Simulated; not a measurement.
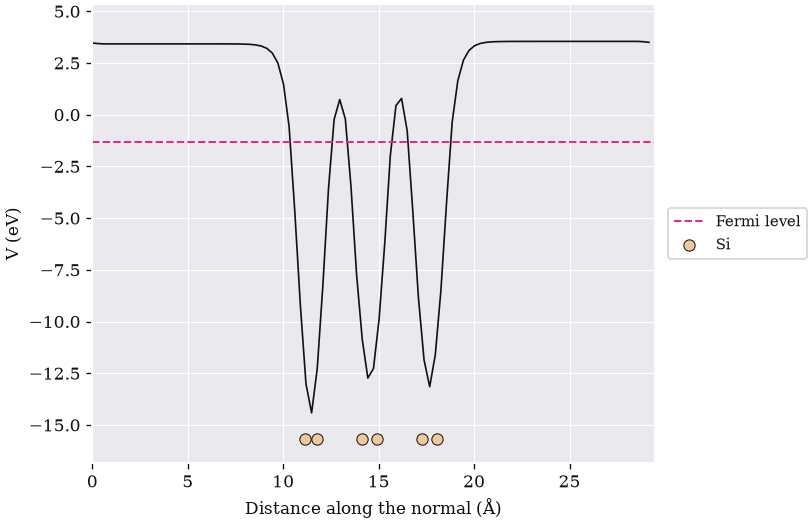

Plane-averaged electrostatic potential energy of an electron across the slab; circles at the bottom mark the heights of the atoms.

System: Si (slab), 6 atoms in the cell.

```cif
data_structure
_symmetry_space_group_name_H-M 'P 1'
_symmetry_Int_Tables_number 1
_cell_length_a 3.8677
_cell_length_b 3.8677
_cell_length_c 29.4543
_cell_angle_alpha 90.000
_cell_angle_beta 90.000
_cell_angle_gamma 120.000
_cell_volume 381.58
loop_
_atom_site_label
_atom_site_type_symbol
_atom_site_fract_x
_atom_site_fract_y
_atom_site_fract_z
_atom_site_occupancy
Si1 Si 0.33333 0.66667 0.25779 1
Si2 Si 0.00000 0.00000 0.27957 1
Si3 Si 0.00000 0.00000 0.36006 1
Si4 Si 0.66666 0.33334 0.38641 1
Si5 Si 0.66666 0.33334 0.46715 1
Si6 Si 0.33333 0.66667 0.49233 1
```

Computed with an electronic-structure code: DFT PBE, scalar-relativistic, plane waves, PAW, no spin polarisation, 9×9×1 k mesh, Gaussian smearing of 0.05 eV.

Q: Read off the work function of each face.

A: The work function is 4.86 eV at the right face and 4.74 eV at the left.

Q: How thick are slab and vacuum?

A: The outermost atoms are 6.9 Å apart, which leaves 22.5 Å of vacuum in a cell 29.5 Å high.

The atoms aren't at rest in this cell (largest force 0.5 eV/Å), so the relaxed material can differ.

Cost: the PBE single point behind this (6 atoms in its input) took 2.7 s on 4 threads of Arm Neoverse V2, with a peak memory of 0.58 GiB. Launch command: `dft run input.yaml --threads 4 --pin off --max-ram 10240MiB --backend cpu --events-out ev --progress --plain --runs-dir out`. The host was shared with other jobs. The program was a development build.
